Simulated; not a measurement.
**Energy of P along a shift of atoms along one path**

System: P (P1, 4 atoms in the cell).
Method: DFT r2SCAN, scalar-relativistic, plane waves, PAW, no spin polarisation.

The 5 runs differ only in the geometry, by a shift of atoms along one path in a fixed cell. The shift s is measured from run 3: P1 moves along the Cartesian direction (0.00, 0.00, 1.00). The structure derives from a Materials Project entry.

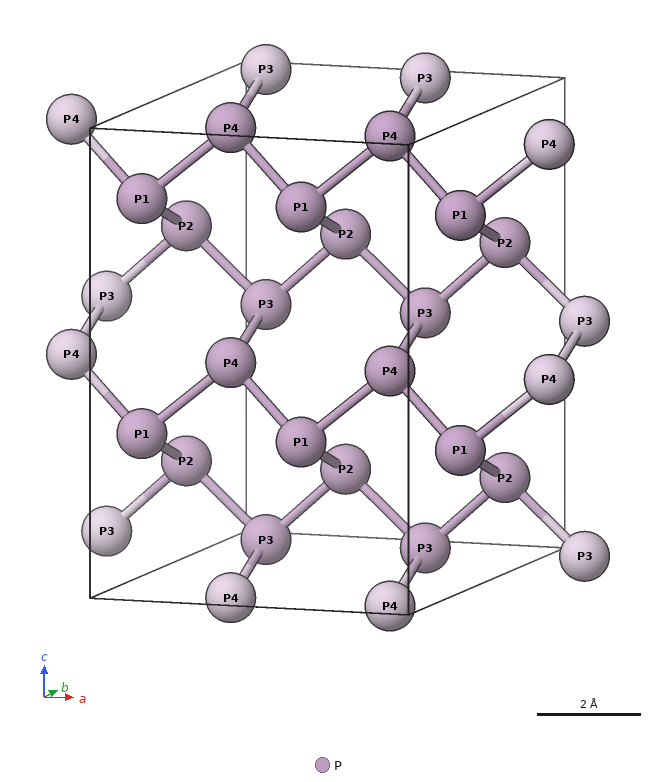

Figure 1. The structure of run 3 (ball-and-stick view of the 2 × 2 repeat of the cell, with the vacuum cut short, seen slightly off an axis; neighbours outside the cell are drawn fainter; atoms are numbered from 1 in the order of the input).

**Input of run 3**
```yaml
crystal:
  lattice:
    - [3.2904850351, 0.0, 0.0]
    - [0.0, 34.8586008271, 0.0]
    - [0.0, 0.0, 4.636128024]
  atoms:
    - { symbol: P, position: [-0.0429788784, 0.9660695424, 0.5914832082] }
    - { symbol: P, position: [0.0, 0.0298734572, 0.4085167918] }
    - { symbol: P, position: [0.5, 0.0298734572, 0.0914832082] }
    - { symbol: P, position: [0.5, 0.9701265428, 0.9085167918] }
basis:
  ecutwfc: 500
kpoints:
  mp_grid: { grid: [8, 1, 6] }
hamiltonian:
  xc: r2scan
scf:
  occupations: { method: gaussian, width: 0.05 }
output:
  forces: true
  stress: true
  eigenvalues: true
```

Command:
```bash
dft run input.yaml --threads 2 --pin off --max-ram 5120MiB --backend cpu --events-out ev --progress --plain --runs-dir out
```

Run 2 differs from it as follows:
```diff
-    - { symbol: P, position: [-0.0429788784, 0.9660695424, 0.5914832082] }
+    - { symbol: P, position: [-0.0429788784, 0.9660695424, 0.5699134846] }
```

**Results, with one run withheld**

```csv
run,shift s of P1 (Å),"free energy per atom, from the lowest run given (meV)",pressure (GPa),gap on the mesh (eV),force along the path (eV/Å)
1,−0.2000,49.49,−0.47,0.88,2.092
2,−0.1000,?,?,?,?
3,0.0000,0.00,−0.17,0.71,−0.281
4,0.1000,25.88,0.08,0.54,−1.825
5,0.2000,92.75,0.40,0.45,−3.548
```

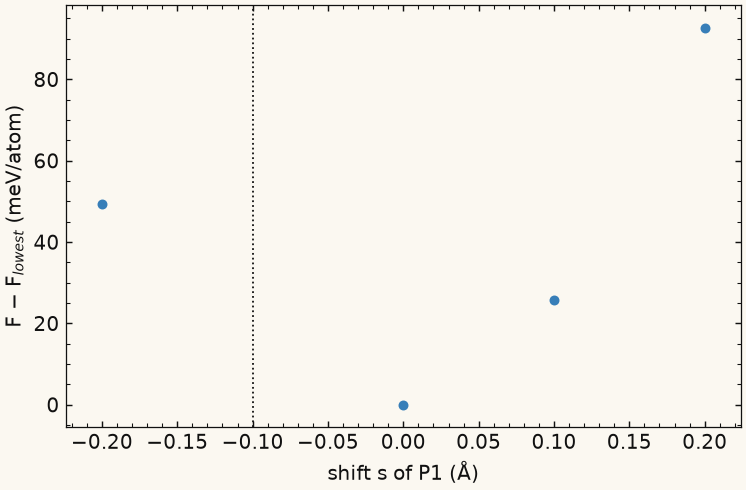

Figure 2. Free energy per atom of the runs given; the dotted line marks run 2.

Fit the runs given and predict run 2.

A quadratic polynomial in the coordinate, fitted to the 4 runs given, misses them by at most 1.58 meV per atom. With x = s − 0.0250, it reads F = 2.5963 + 196.31 x + 1802.7 x² (meV per atom). At run 2 it gives 6.22 meV per atom, and the run itself gives 9.90. The slope of the fit gives a force −dF/ds of 1.017 eV/Å along the path (summed over the atoms that move), and the printed forces give 1.032 eV/Å. The fit has its minimum at s = −0.0294 Å. So low a polynomial doesn't follow these energies more closely. The gap on the mesh lies between 0.45 eV (run 5) and 0.90 eV (run 2); run 2 has 0.90 eV. These are gaps of this functional on this mesh, which can miss the band edges; they aren't the measured gap.

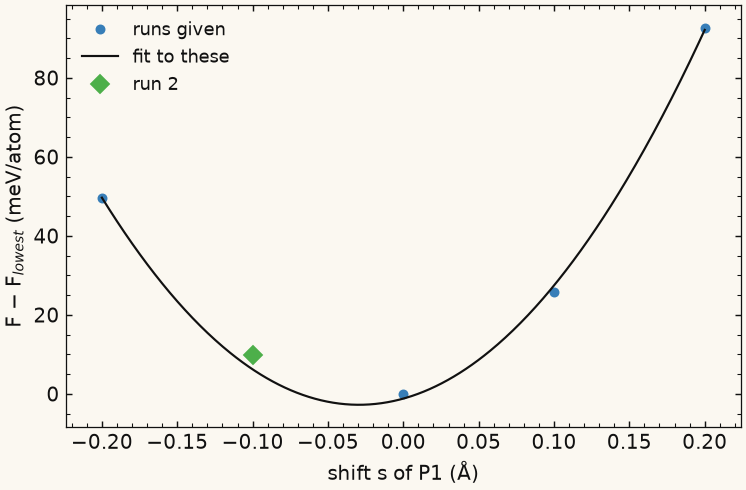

Figure 3. The fit and the withheld run.

**Output, shortened to warnings, some set-up lines, iterations and results (run 2)**
```
Basis set: ecut = 500 eV, 13433 PW (Γ), exchange–correlation on 96×1024×144 points (64 copies of the dense FFT grid, shifted against one another)
Symmetry: 1 space group operations
k-points: 26 of 48 (time reversal used)
Initial density: superposition of atomic densities (neutral atoms: chi_scale 0, normalization atom), corrected by the library's trained network
[...]
SCF iter   1: F=—  HF=-3036.254383 eV  |F-HF|=—  |Δ(HF+E_count)|=         —  Δρ=2.08e-3  dr2=3.48e-2  dr2_τ=2.90e-2  ethr=1.77e-3  ⟨swp⟩=11.4  Hψ=3437  notcnv=0
SCF iter   2: F=—  HF=-3036.275696 eV  |F-HF|=—  |Δ(HF+E_count)|=   2.13e-2  Δρ=9.92e-4  dr2=4.93e-3  dr2_τ=1.24e-4  ethr=1.74e-4  ⟨swp⟩=3.6  Hψ=973  notcnv=0
SCF iter   3: F=—  HF=-3036.276652 eV  |F-HF|=—  |Δ(HF+E_count)|=   9.56e-4  Δρ=5.12e-4  dr2=5.48e-3  dr2_τ=3.95e-5  ethr=2.46e-5  ⟨swp⟩=3.0  Hψ=679  notcnv=0
SCF iter   4: F=—  HF=-3036.276325 eV  |F-HF|=—  |Δ(HF+E_count)|=   3.27e-4  Δρ=2.67e-4  dr2=1.31e-3  dr2_τ=1.14e-5  ethr=2.46e-5  ⟨swp⟩=2.0  Hψ=457  notcnv=0
SCF iter   5: F=—  HF=-3036.276283 eV  |F-HF|=—  |Δ(HF+E_count)|=   4.16e-5  Δρ=9.00e-5  dr2=9.26e-5  dr2_τ=8.24e-7  ethr=6.55e-6  ⟨swp⟩=1.9  Hψ=407  notcnv=0
SCF iter   6: F=—  HF=-3036.276353 eV  |F-HF|=—  |Δ(HF+E_count)|=   6.99e-5  Δρ=1.80e-5  dr2=1.62e-6  dr2_τ=5.68e-8  ethr=4.63e-7  ⟨swp⟩=2.8  Hψ=586  notcnv=0
SCF iter   7: F=—  HF=-3036.276355 eV  |F-HF|=—  |Δ(HF+E_count)|=   2.18e-6  Δρ=4.48e-6  dr2=1.64e-7  dr2_τ=6.20e-9  ethr=8.12e-9  ⟨swp⟩=2.6  Hψ=729  notcnv=0
SCF iter   8: F=-3036.276355 eV  HF=-3036.276355 eV  |F-HF|=1.12e-9  |Δ(HF+E_count)|=   1.50e-7  Δρ=1.15e-6  dr2=2.08e-8  dr2_τ=4.11e-10  ethr=5.00e-10  ⟨swp⟩=8.5  Hψ=2158  …
SCF 1 converged in 8 iterations: F = -3036.276355 eV  dr2 = 2.08e-8
SCF converged after 8 iterations
Free energy (F): -3036.276355 eV
Harris-Foulkes:  -3036.276355 eV  (|F-HF|=1.12e-9)
Internal energy: -3036.276355 eV  (E = F + TS)
E sigma→0 (E₀):  -3036.276355 eV
Fermi energy:    -3.011823 eV
--- Per-component energies (eV) ---
  E_band       = -195.402770
  E_kinetic    = 276.378913
  E_local      = -10914.470210  (includes V_loc(G=0)·N_el)
  E_nonlocal   = 132.952653
  E_hartree    = 5293.190432
  E_xc         = -231.038831
  E_vxc        = -257.740373  (∫ρ·V_xc dr)
  E_paw        = -2302.945139  (= ΣΔE_a)
  E_vpaw       = -31.292991  (= ΣTr[D̂ρ^β])
  E_aug_tail   = 0.000002  (compensation charges beyond the density's cutoff)
  E_vtau       = 12.382922  (kinetic-family band-sum trace: ∫τ·v_τ [+ j·A + Jᵃ·Aᵃ] dr)
  E_ewald      = 4710.019193
  E_core_change = -0.363369  (= ΣΔE_core)
  E_smearing   = -0.000000  (= −TS)
  E_closure    = -0.000000  (closes the sum)
  Σ components = -3036.276355   (vs F -3036.276355, Δ=0.00e0)
--- Forces (eV/Å), atoms counted from 1 ---
  atom   1  P      1.25882693     1.18571211     1.03193255
  atom   2  P     -0.17624777    -0.99573474    -0.07963635
  atom   3  P     -0.10116915     0.24514689    -0.29068400
  atom   4  P     -0.98140741    -0.43513946    -0.66161785
  max |Σ_I F_I| component: 1.52e-5 eV/Å
--- Stress (GPa, compression-positive) ---
       -0.075033      -0.227716      -0.397558
       -0.227716      -0.521507      -0.276348
       -0.397558      -0.276348      -0.455846
  P = ⅓ Tr σ = -0.3508 GPa (-3.508 kbar)
```

Run times: 5 timed runs behind this (r2SCAN single point; inputs of 4 atoms) took 23 to 24 s of wall time each (median 23 s), on 2 threads of Arm Neoverse V2. The hosts were shared with other jobs. The program was a development build.
